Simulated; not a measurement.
# CdTe: second-harmonic generation and kin

How strongly does CdTe double the frequency of light? The cell comes from an older database entry, whose edges can differ from later determinations, mostly by under a per cent.

Method: DFT, PBE, plane-wave PAW, default files, scalar-relativistic, independent-particle optical response without local fields.

The database entry behind the starting cell differs from later determinations by our own check (an axis about 1.1 % short against later determinations), so it need not match the best structure at ambient conditions.

## Step 1: Starting point

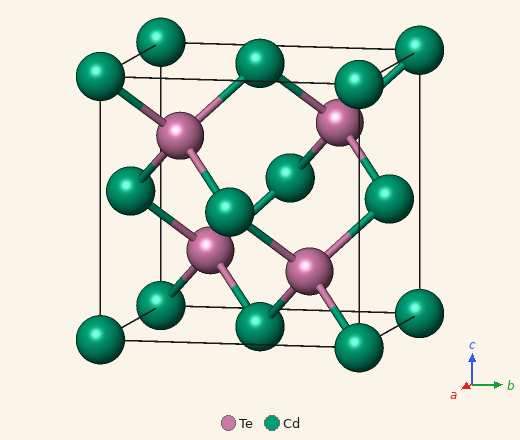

The starting structure, seen slightly off an axis (tellurium pink, cadmium teal). This picture shows the conventional cell, with its axes. Bonds to atoms that aren't drawn are left out. Some periodic images of atoms are drawn too.

## Step 2: Ground state and bands

The self-consistent density comes first; it also tells whether there is a gap, which decides the occupations and the need for a Drude term.

This step: DFT, PBE, plane-wave PAW, default files, scalar-relativistic, ground state.

File input.yaml:

```yaml
crystal:
  lattice:
    - [0.0, 3.205, 3.205]
    - [3.205, 0.0, 3.205]
    - [3.205, 3.205, 0.0]
  atoms:
    - { symbol: Te, position: [0.75, 0.75, 0.75] }
    - { symbol: Cd, position: [0.0, 0.0, 0.0] }
kpoints:
  mp_grid: { grid: [6, 6, 6] }
  band_path:
    path:
      - [[0.0, 0.0, 0.0], [0.5, 0.0, 0.5], [0.5, 0.25, 0.75], [0.375, 0.375, 0.75], [0.0, 0.0, 0.0], [0.5, 0.5, 0.5], [0.625, 0.25, 0.625], [0.5, 0.25, 0.75], [0.5, 0.5, 0.5], [0.375, 0.375, 0.75]]
      - [[0.625, 0.25, 0.625], [0.5, 0.0, 0.5]]
    npoints: 6
scf:
  occupations: { method: fermi_dirac, width: 0.05 }
  n_extra_bands: 6
hamiltonian:
  xc: pbe
  pseudopotentials: { kind: paw }
output:
  forces: true
  stress: true
  populations: true
  write_bands: true
  write_density: true
  write_potential: true
  elf: true
  volumetric_format: npy
```

Run with:

```
> dft run input.yaml --threads 4 --pin off --max-ram 8192MiB --backend cpu --events-out ev --progress --plain --runs-dir out
```

Numbers of over 12 decimals in the logs are rounded to 6 here.

What it wrote:

```text
[...]
Crystal: 2 atoms, lattice volume = 65.844 Å³
Basis set: ecut = 420 eV, 1243 PW (Γ), exchange–correlation on 64×64×64 points (8 copies of the dense FFT grid, shifted against one another)
Bands: 24, of which v1, the nominal top of the filled ones, is band 18 counted from 1 (17 counted from 0)
[...]
Space group: F-43m (ITA 216), of the structure as read, at distance tolerance 4.0e-5 Å
k-points: 16 of 216 (time reversal used)
[...]
preconditioner: auto → none  [insulator: Δε(μ)=0.855 eV  Ē_g=12.947 eV  σ=0.050 eV  W_gap=1.00  n_scr=14 (ndim 8)  ℏωp=19.4 eV  f_vac=0.179  D(μ)=0.00/eV (n_scr^D=0)  ε∞_Penn≈3.2]
[...]
SCF 1 converged in 6 iterations: F = -15235.253095 eV  dr2 = 1.37e-9
[...]
SCF converged after 6 iterations
Free energy (F): -15235.253095 eV
[...]
Fermi energy:    8.406005 eV
[...]
```

The job ended after 2.7 s (4 threads of AMD EPYC 7R43, shared host; peak memory 0.43 GiB; 6.4 s of CPU time).

Numbers from this step:

| Property | Result |
| --- | --- |
| free energy | -15235.2531 eV |
| Fermi energy | 8.406 eV |
| gap by band count | 0.8718 eV |
| electrons | 36 |
| symmetry operations | 24 |
| pressure | 4.259 GPa |
| volume | 65.84 Å³ |
| gap on the path | 0.8718 eV |
| least direct gap on the path | 0.8718 eV |

There is a gap, 0.87 eV on the path. The cell is left with a pressure of 4.3 GPa, as it stands unrelaxed at this level.

## Step 3: Spectrum

With the density converged, the vertical transitions are summed over the zone.

This step: DFT, PBE, plane-wave PAW, default files, scalar-relativistic, independent-particle optical response without local fields.

input.yaml, the sections that differ from step 2:

```yaml
kpoints:
  mp_grid: { grid: [6, 6, 6] }
scf:
  occupations: { method: fixed }
output:
  optics:
    e_range: [0, 20]
    de: 0.05
    sigma: 0.1
    nscf_kmesh: { grid: [8, 8, 8] }
    bands: { spectra_wanted_up_to: 20 }
# crystal, hamiltonian: as in step 2
```

What it wrote:

```text
[...]
Crystal: 2 atoms, lattice volume = 65.844 Å³
Basis set: ecut = 420 eV, 1243 PW (Γ)
Bands: 22, of which v1, the nominal top of the filled ones, is band 18 counted from 1 (17 counted from 0)
Symmetry: 24 space group operations
[...]
k-points: 16 of 216 (time reversal used)
[...]
SCF iter   1: F=—  HF=-15235.253594 eV  |F-HF|=—  |Δ(HF+E_count)|=         —  Δρ=1.29e-3  dr2=2.64e-3  ethr=1.77e-3  ⟨swp⟩=4.9  Hψ=1367  notcnv=0  defer=28
[...]
SCF iter   8: F=-15235.253100 eV  HF=-15235.253100 eV  |F-HF|=3.64e-12  |Δ(HF+E_count)|=  3.46e-11  Δρ=1.42e-7  dr2=7.45e-12  ethr=1.00e-12  ⟨swp⟩=4.9  Hψ=1619  notcnv=0
SCF 1 converged in 8 iterations: F = -15235.253100 eV  dr2 = 7.45e-12
[...]
NSCF: frozen V_eff on 29 k-points
output.optics: what the bands over the 50 summed would add to eps1, eps2 and the energy-loss function is held between a lower and an upper bound (7 Lanczos steps). eps1, eps2 and their loss function (loss_summed_bands) are given on every row as the summed bands alone make them. Along an axis, on a row where the two bounds hold the loss function to about 1 % of the greater of itself and 0.5 % of |1/eps|, its cell (loss_completed) is given, with the completed eps1 and eps2 that it is formed of (a cell that is left empty reads nan in the table and null in the record). The two bounds hold it so along every axis on all 401 rows up to 20.000 eV. [rest of the remark cut]
SCF converged after 8 iterations
Free energy (F): -15235.253100 eV
[...]
Internal energy: -15235.253100 eV  (E = F + TS)
E sigma→0 (E₀):  -15235.253100 eV
Fermi energy:    7.941579 eV
[...]
--- Band table (eV; the first three rows and the last of 16) ---
  k-point 0: bands = [... 14 lower, -0.1717, 7.9416, 7.9416, 7.9416, 8.8134, 12.5353, 12.5353, 12.5353]
  k-point 1: bands = [... 14 lower, -0.1731, 6.1645, 7.6980, 7.6980, 9.8808, 12.6892, 12.8887, 12.8887]
  k-point 2: bands = [... 14 lower, -0.0716, 4.2320, 7.2931, 7.2931, 9.9142, 13.1775, 13.1775, 14.2889]
  k-point 15: bands = [... 14 lower, 0.4284, 3.5674, 5.6038, 5.6889, 11.7064, 11.7149, 14.7007, 14.9854]
```

Run time: 13 s. Hardware: 4 threads; peak memory 0.81 GiB; 49 s of CPU time.

Numbers from this step:

| Quantity | Value |
| --- | --- |
| electronic dielectric constant ε∞, mean over x, y and z (by symmetry where fewer were run) | 9.007 |
| absorption onset, first axis (α over 10⁴ cm⁻¹, or the direct gap if that lies higher) | 0.9528 eV |
| main peak of Im epsilon, first axis | 4.531 eV |
| centre of weight of the strongest loss peak in the window | 13.63 eV |
| photocurrent from vertical transitions in a film 500 nm thick on a perfect mirror (two passes), AM1.5G, no front reflection, all carriers collected | 48.85 mA/cm² |
| least direct gap on the mesh | 0.8718 eV |
| bands summed | 50 |
| spectra valid up to | 29.71 eV |
| program's estimate of the k-sum error in Im epsilon | 0.18 % |
| electrons in the f-sum | 20.18 |

The Im ε, any direction has structure finer than the step of the table below, so its rows give means over 2 eV, whole bins alone (the curve runs from 0 to 20 eV). Peaks (eV: height): 2.8: 9.86, 4.5: 22.3, 5.8: 10.8.

The Im ε, any direction by photon energy; means over each step:

```
photon energy (eV)  Im ε, any direction
                 2                 3.72
                 4                 10.6
                 6                 7.08
                 8                 2.35
                10                 1.09
                12                0.757
                14                0.633
                16                0.431
                18                0.369
```

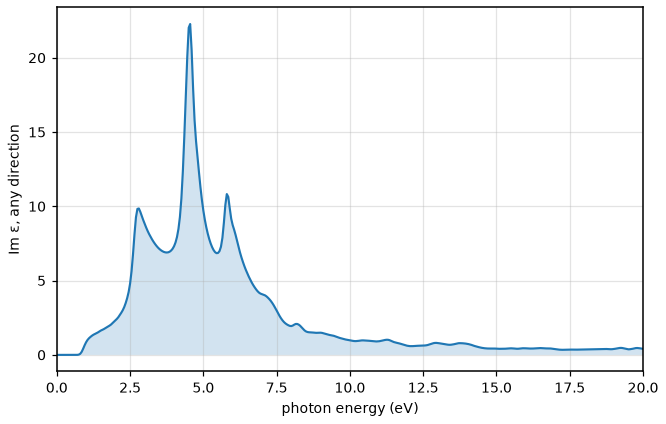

Im ε, any direction against photon energy.

## Step 4: Second-order susceptibility

The static χ(2) follows from first-order wave functions by the 2n+1 theorem, local fields included.

This step: DFT, PBE, plane-wave PAW, default files, scalar-relativistic, static second-order response by perturbation theory.

input.yaml, the sections that differ from step 3:

```yaml
dielectric:
  raman: true
# crystal, kpoints, scf, hamiltonian: as in step 3
# output: removed
```

What it wrote:

```text
[...]
Crystal: 2 atoms, lattice volume = 65.844 Å³
Basis set: ecut = 420 eV, 1243 PW (Γ), exchange–correlation on 64×64×64 points (8 copies of the dense FFT grid, shifted against one another)
Bands: 22, of which v1, the nominal top of the filled ones, is band 18 counted from 1 (17 counted from 0)
[...]
k-points: 46 of 216 (irreducible under 4 space group operations, time reversal used)
[...]
SCF 1 converged in 8 iterations: F = -15235.253095 eV  dr2 = 7.93e-12
[...]
DFPT response loops at Γ: preconditioner auto → none (the input reference at scf.mixing.eps_inf says where Resta's filter doesn't serve); β = 0.50; Broyden in place of MSR1
[...]
Bands: 19, of which v1, the nominal top of the filled ones, is band 18 counted from 1 (17 counted from 0)
k-points: 60
[...]
SCF 1 converged in 7 iterations: F = -15235.256609 eV  dr2 = 5.84e-13
[...]
SCF converged after 8 iterations
Free energy (F): -15235.253095 eV
[...]
Fermi energy:    7.941578 eV
[...]
ε∞ (high-frequency dielectric tensor):
[...]
solved inside a basis spanned on kpoints, on 8×8×8 k-points transformed towards the longest dipole: ε∞ is read to err by 2.4e-2, Z* by 2.1e-2 e (field_mesh: kpoints solves on kpoints); Z* is corrected for what the basis lacks
[...]
```

Run time: 93 s. Hardware: 4 threads; peak memory 1 GiB.

Numbers from this step:

* largest chi(2) component at low energy: 179.3 pm/V

Static second-order susceptibility; symmetry ties some of these components together. Chi2, by row:

```
component  χ(2) (pm/V)  d (pm/V)
      xyz       -179.3    -89.65
```

## Step 5: Outcome

* gap on the path: 0.872 eV
* least direct gap on the path: 0.872 eV
* electronic dielectric constant ε∞, mean over x, y and z (by symmetry where fewer were run) (independent particles): 9.01
* absorption onset, first axis (α over 10⁴ cm⁻¹, or the direct gap if that lies higher): 0.953 eV
* main peak of Im epsilon, first axis: 4.53 eV
* centre of weight of the strongest loss peak in the window, first axis: 13.6 eV
* photocurrent from vertical transitions in a film 500 nm thick on a perfect mirror (two passes), AM1.5G, no front reflection, all carriers collected: 48.8 mA/cm²
* largest chi(2) component at low energy (second-order susceptibility): 179 pm/V

**Reading.** The largest component at low energy is 179 pm/V. In the base spectrum excitons and phonon-assisted transitions are missing, and so are local fields; PBE gaps are as a rule too small, which pulls the onset down and ε∞ up. In the base run ε includes the program's bounded estimate of what the bands above those summed add. Spin-orbit coupling is left out although heavy atoms are present.

[Logs are printed without paths, hosts, clocks, repeated set-up lines and the standing remarks that a program may print on its own settings, such as how far it seeks lower states.]

[Hosts, paths, dates, database ids (printed as entryN), source tags and the programs' standing remarks are cut or masked in the printed files.]
